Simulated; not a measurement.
# Bands by layer and vacuum level of bilayer T-TiS2, part 2 of 4

Wanted: the bands by layer, the work function or ionisation potential, and valence spectra of bilayer T-TiS2.

DFT, PBE, plane-wave PAW, default files, scalar-relativistic.

So far. Step 2 (The crystal that the slab is cut from): The DOS rests on a finite mesh, so a small value at the Fermi level is uncertain. At the Fermi level the DOS is 0.14 states/eV a cell, a small value.

**3. Relaxation**

System of this step: TiS2. The cell holds 6 atoms: 4 S and 2 Ti. Its edges and angles: a = 3.412 Å, b = 3.412 Å, c = 23.543 Å, α = 90.0°, β = 90.0°, γ = 120.0°. It derives from TiS2. How the cell was made: sheets cut from a layered crystal; 2 sheets. Regions: L1, 1 atom (1 S); L2, 1 atom (1 Ti); L3, 1 atom (1 S); rest, 3 atoms (2 S and 1 Ti). Vacuum lies along c.

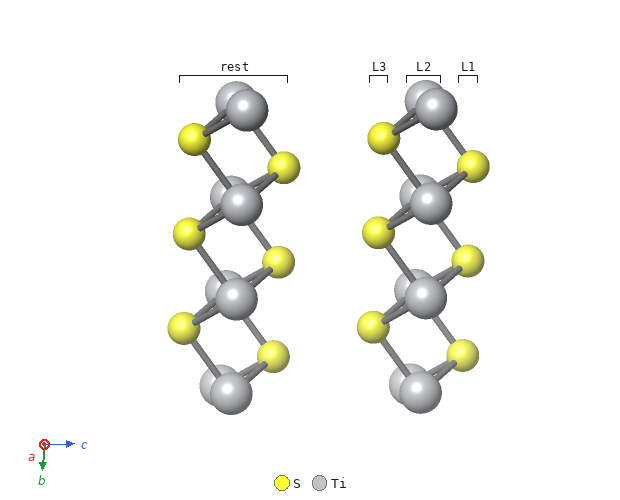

The cell of this step (sulfur yellow, titanium light grey). 1×3×1 cells are drawn. Some periodic images of atoms are drawn too.

The cut or typed positions aren't at rest, and spectra shift with geometry, so the relaxation comes first. A dispersion term is on, which sets the spacing of the sheets.

The input, input.yaml:

```yaml
crystal:
  lattice:
    - [3.412, 0.0, 0.0]
    - [-1.706, 2.954878678, 0.0]
    - [0.0, 0.0, 23.5425]
  atoms:
    - { symbol: S, position: [0.333333333, 0.666666667, 0.681427206] }
    - { symbol: Ti, position: [0.0, 0.0, 0.620951471] }
    - { symbol: S, position: [0.666666667, 0.333333333, 0.560475735] }
    - { symbol: S, position: [0.333333333, 0.666666667, 0.439524265] }
    - { symbol: Ti, position: [0.0, 0.0, 0.379048529] }
    - { symbol: S, position: [0.666666667, 0.333333333, 0.318572794] }
kpoints:
  mp_grid: { grid: [6, 6, 1] }
scf:
  occupations: { method: fermi_dirac, width: 0.02 }
  n_extra_bands: 8
hamiltonian:
  xc: pbe
  pseudopotentials: { kind: paw }
  dispersion: d3bj
output:
  forces: true
  write_potential: true
  volumetric_format: []
relax:
  f_tol: 0.03
  max_steps: 45
  cell: { fix: [c, alpha, beta] }
```

Launch:

```
> dft run input.yaml --threads 2 --pin off --max-ram 4096MiB --backend cpu --events-out ev --progress --plain --runs-dir out
```

Numbers of over 12 decimals in the logs are rounded to 6 here.

The program printed:

```text
[...]
Crystal: 6 atoms, lattice volume = 237.357 Å³
Basis set: ecut = 420 eV, 4639 PW (Γ), exchange–correlation on 48×48×320 points (8 copies of the dense FFT grid, shifted against one another)
Bands: 32, of which v1, the nominal top of the filled ones, is band 24 counted from 1 (23 counted from 0)
Symmetry: 12 space group operations
[...]
k-points: 7 of 36
[...]
SCF iter   1: F=—  HF=-8617.259605 eV  |F-HF|=—  |Δ(HF+E_count)|=         —  Δρ=2.93e-3  dr2=5.86e-2  ethr=1.77e-3  ⟨swp⟩=8.6  Hψ=1117  notcnv=0  defer=1
[...]
SCF iter   6: F=-8617.258601 eV  HF=-8617.258601 eV  |F-HF|=2.64e-7  |Δ(HF+E_count)|=   1.68e-7  Δρ=5.79e-6  dr2=5.01e-8  ethr=2.08e-10  ⟨swp⟩=9.1  Hψ=1780  notcnv=0
SCF 1 converged in 6 iterations: F = -8617.258601 eV  dr2 = 5.01e-8
[...]
relax step   1: F+E_penalty+E_count = -8617.25860095 eV  Δ(F+E_penalty+E_count) = +0.000e0 eV  max|allowed force component| = 1.115e-1 eV/Å  Δτ_max = 0.0000 Å  P = -1.123 GPa  Ω = 237.357 Å³  fix = [c, alpha, beta]  reactions: c -0.693 GPa  (6 SCF iters, dr2 threshold 1.00e-7 eV, accepted)
Crystal: 6 atoms, lattice volume = 228.817 Å³
Basis set: ecut = 420 eV, 4507 PW (Γ), exchange–correlation on 48×48×320 points (8 copies of the dense FFT grid, shifted against one another)
[...]
iter 1 solved again at ethr=7.56e-4 eV; its pass at ethr=3.10e-3 eV (dr2=3.63e-1 eV) is discarded
[...]
SCF iter   7: F=-8617.264717 eV  HF=-8617.264717 eV  |F-HF|=1.66e-7  |Δ(HF+E_count)|=   7.48e-7  Δρ=7.39e-6  dr2=6.52e-8  ethr=1.25e-9  ⟨swp⟩=10.1  Hψ=1806  notcnv=0
SCF 2 converged in 7 iterations: F = -8617.264717 eV  dr2 = 6.52e-8
relax step   2: F+E_penalty+E_count = -8617.26471716 eV  Δ(F+E_penalty+E_count) = -6.116e-3 eV  max|allowed force component| = 3.640e-1 eV/Å  Δτ_max = 0.1946 Å  P = -0.073 GPa  Ω = 228.817 Å³  energy of the carried Pulay correction = +2.306e-4 eV  fix = [c, alpha, beta]  reactions: c -0.010 GPa  (7 SCF iters, dr2 threshold 6.00e-7 eV, accepted)
Crystal: 6 atoms, lattice volume = 229.608 Å³
Basis set: ecut = 420 eV, 4531 PW (Γ), exchange–correlation on 48×48×320 points (8 copies of the dense FFT grid, shifted against one another)
[...]
SCF iter   7: F=-8617.294465 eV  HF=-8617.294465 eV  |F-HF|=2.31e-7  |Δ(HF+E_count)|=   2.93e-7  Δρ=9.30e-6  dr2=1.32e-7  ethr=1.25e-9  ⟨swp⟩=9.6  Hψ=1807  notcnv=0
SCF 3 converged in 7 iterations: F = -8617.294465 eV  dr2 = 1.32e-7
relax step   3: F+E_penalty+E_count = -8617.29446477 eV  Δ(F+E_penalty+E_count) = -2.975e-2 eV  max|allowed force component| = 7.228e-2 eV/Å  Δτ_max = 0.1548 Å  P = +0.072 GPa  Ω = 229.608 Å³  energy of the carried Pulay correction = +2.088e-4 eV  fix = [c, alpha, beta]  reactions: c +0.128 GPa  (7 SCF iters, dr2 threshold 6.00e-7 eV, accepted)
[...]
relax step   4: F+E_penalty+E_count = -8617.29570198 eV  Δ(F+E_penalty+E_count) = -1.237e-3 eV  max|allowed force component| = 3.343e-2 eV/Å  Δτ_max = 0.0183 Å  P = +0.019 GPa  Ω = 229.363 Å³  energy of the carried Pulay correction = +2.156e-4 eV  fix = [c, alpha, beta]  reactions: c +0.029 GPa  (6 SCF iters, dr2 threshold 3.27e-7 eV, accepted)
[...]
relax step   5: F+E_penalty+E_count = -8617.29588443 eV  Δ(F+E_penalty+E_count) = -1.824e-4 eV  max|allowed force component| = 1.692e-3 eV/Å  Δτ_max = 0.0064 Å  P = -0.006 GPa  Ω = 229.248 Å³  energy of the carried Pulay correction = +2.187e-4 eV  fix = [c, alpha, beta]  reactions: c -0.019 GPa  (5 SCF iters, dr2 threshold 6.98e-8 eV, accepted)
[...]
SCF iter   1: F=—  HF=-8617.295733 eV  |F-HF|=—  |Δ(HF+E_count)|=         —  Δρ=1.77e-5  dr2=1.08e-7  ethr=1.05e-6  ⟨swp⟩=3.7  Hψ=1779  notcnv=0
eigensolver tolerance schedule: the retry pair's looser diagonalisation over-reported the residual by 4652.74 of it (diagonalisation noise at an unbounded share of the residual, at the tolerance the schedule requests for it); recorded, not acted on — ethr = c·dr2/N_el stays at c = 1.0e-1
[...]
SCF iter   2: F=—  HF=-8617.295647 eV  |F-HF|=—  |Δ(HF+E_count)|=   8.66e-5  Δρ=4.29e-6  dr2=6.97e-8  ethr=2.26e-10  ⟨swp⟩=3.9  Hψ=601  notcnv=0
[...]
SCF iter   6: F=-8617.295647 eV  HF=-8617.295647 eV  |F-HF|=5.46e-12  |Δ(HF+E_count)|=  3.64e-12  Δρ=3.91e-8  dr2=6.39e-12  ethr=1.00e-12  ⟨swp⟩=6.0  Hψ=1241  notcnv=0
SCF 6 converged in 6 iterations: F = -8617.295647 eV  dr2 = 6.39e-12
relax step   6: F+E_penalty+E_count = -8617.29564676 eV  Δ(F+E_penalty+E_count) = +2.377e-4 eV  max|allowed force component| = 1.749e-3 eV/Å  Δτ_max = 0.0000 Å  P = -0.005 GPa  Ω = 229.248 Å³  fix = [c, alpha, beta]  reactions: c -0.018 GPa  stress off target by 1.52e-3 GPa on what of the cell is left free  SCF on the basis re-selected at this cell (its energy is not comparable with the rows above)  (6 SCF iters)
basis re-selected at this cell: Δ(F+E_penalty+E_count) = +2.377e-4 eV, ΔP = +0.001 GPa vs the last step (what re-selecting the basis moved, of the pressure what is left beyond the Pulay correction that the steps carried, after the strain that the cell walked since its last selection, with what the two solves' SCF thresholds leave and, on support functions, any second-order correction that the steps lacked; it is no m [...]
SCF converged after 6 iterations
Free energy (F): -8617.295647 eV
[...]
Internal energy: -8617.293246 eV  (E = F + TS)
E sigma→0 (E₀):  -8617.294446 eV
Entropy (-TS):   -0.002401 eV (-0.400 meV/atom)
Fermi energy:    1.048691 eV
[...]
--- Forces (eV/Å), atoms counted from 1 ---
  atom   1  S      0.00000000    -0.00000000    -0.00157754
  atom   2  Ti    -0.00000000     0.00000000     0.00138190
  atom   3  S     -0.00000000     0.00000000    -0.00174909
  atom   4  S      0.00000000    -0.00000000     0.00174909
  atom   5  Ti     0.00000000    -0.00000000    -0.00138190
  atom   6  S     -0.00000000     0.00000000     0.00157754
  max |Σ_I F_I| component: 2.31e-18 eV/Å
--- Stress (GPa, compression-positive) ---
        0.001515       0.000000       0.000000
        0.000000       0.001515       0.000000
        0.000000       0.000000      -0.017767
  P = ⅓ Tr σ = -0.0049 GPa (-0.049 kbar)
--- Band table (eV; the first three rows and the last of 7) ---
  k-point 0: bands = [... 20 lower, 1.0517, 1.0517, 1.1657, 1.1657, 1.5463, 1.5463, 1.5577, 1.5577, ... 4 higher]
  k-point 1: bands = [... 20 lower, -0.3359, 0.1387, 0.2636, 0.3834, 1.5853, 1.6527, 2.3569, 2.3972, ... 4 higher]
  k-point 2: bands = [... 20 lower, -0.8491, -0.3774, -0.2434, -0.2140, 1.1468, 1.2951, 2.6483, 2.6996, ... 4 higher]
  k-point 6: bands = [... 20 lower, -1.5969, -1.5606, -1.3490, -1.3490, 2.3329, 2.3417, 2.6121, 2.6121, ... 4 higher]
--- Relaxed structure (5 steps of the walk, 5 accepted, 1 SCFs on fresh bases) ---
  F+E_penalty+E_count = -8617.29564676 eV   max|allowed force component| = 1.749e-3 eV/Å   (the final SCF, on the basis selected at the relaxed cell)
  cell:  # Å, volume = 229.2478 Å³
    - [3.353212, 0, 0]
    - [-1.676606, 2.903967, 0]
    - [0, 0, 23.5425]
  atoms:
    - { symbol: S, position: [0.333333, 0.666667, 0.680055] }
    - { symbol: Ti, position: [-2.0833149083758777e-18, 0, 0.618596] }
    - { symbol: S, position: [0.666667, 0.333333, 0.557757] }
    - { symbol: S, position: [0.333333, 0.666667, 0.442243] }
    - { symbol: Ti, position: [2.0833149083760075e-18, 0, 0.381404] }
    - { symbol: S, position: [0.666667, 0.333333, 0.319945] }
```

It took 17 s on 2 threads of Intel Xeon Platinum 8259CL at 2.50GHz (Skylake/Cascade Lake), shared host; peak memory 0.57 GiB; 29 s of CPU time.

The steps of the relaxation:

```
step  energy less that of the first step (eV)  largest force component (eV/Å)  pressure (GPa)  volume (Å³)
   1                                   0.0000                          0.1115           -1.12       237.36
   2                                  -0.0061                          0.3640           -0.07       228.82
   3                                  -0.0359                          0.0723            0.07       229.61
   4                                  -0.0371                          0.0334            0.02       229.36
   5                                  -0.0373                          0.0017           -0.01       229.25
  6*                                  -0.0370                          0.0017            0.00       229.25
```

Relaxation steps marked * repeat the geometry before them on a plane-wave basis chosen anew for their cell, so energy and pressure can jump there.

Forces are held to the 12 operations that the run works with; a distortion that breaks them can't arise in this run.

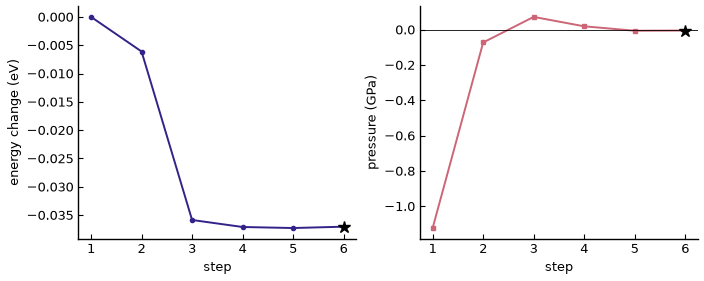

Energy and pressure along the relaxation. Stars mark steps on a basis chosen anew.

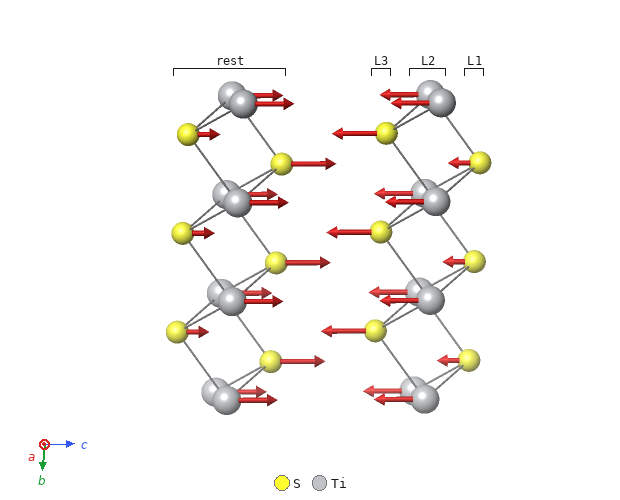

Displacements in the relaxation, exaggerated, measured against the changing cell; the longest in the cell stands for 0.06 Å. 1×3×1 cells are drawn. Some periodic images of atoms are drawn too.

| cell as run | before | after | change |
| --- | --- | --- | --- |
| a (Å) | 3.412 | 3.353 | -1.7 % |
| b (Å) | 3.412 | 3.353 | -1.7 % |

The atoms that moved most (Å, along periodic axes as changes of fractional coordinates times the final cell, across vacuum about the mean position):

```csv
atom,dx,dy,dz,length
S3,0.000,0.000,-0.064,0.064
S4,0.000,0.000,0.064,0.064
Ti5,0.000,0.000,0.055,0.055
Ti2,0.000,0.000,-0.055,0.055
S1,0.000,0.000,-0.032,0.032
S6,0.000,0.000,0.032,0.032
```

The relaxed structure:

```xyz
6
Lattice="3.3532 0.0000 0.0000 -1.6766 2.9040 0.0000 0.0000 0.0000 23.5425" Properties=species:S:1:pos:R:3
S     0.0000    1.9360   16.0102
Ti    0.0000    0.0000   14.5633
S     1.6766    0.9680   13.1310
S     0.0000    1.9360   10.4115
Ti    0.0000    0.0000    8.9792
S     1.6766    0.9680    7.5323
```

This step gave:

| Item | Value |
| --- | --- |
| free energy | -8617.2956 eV |
| energy at zero smearing | -8617.2944 eV |
| smearing term TS | 0.002401 eV |
| Fermi energy | 1.049 eV |
| pressure | -0.004912 GPa |
| work function, upper face | 5.757 eV |
| work function, lower face | 5.757 eV |

The relaxation ends with a largest force component of 0.0017 eV/Å.

(Continued in part 3 of 4.)

[Logs are printed without paths, hosts, clocks, repeated set-up lines and the standing remarks that a program may print on its own settings, such as how far it seeks lower states.]

[Hosts, paths, dates, database ids (printed as entryN), source tags and the programs' standing remarks are cut or masked in the printed files.]

[Maps of the electrostatic potential energy from the program leave out the sawtooth potential of an applied field or a dipole correction, so their vacuum need not be flat; work functions include it.]
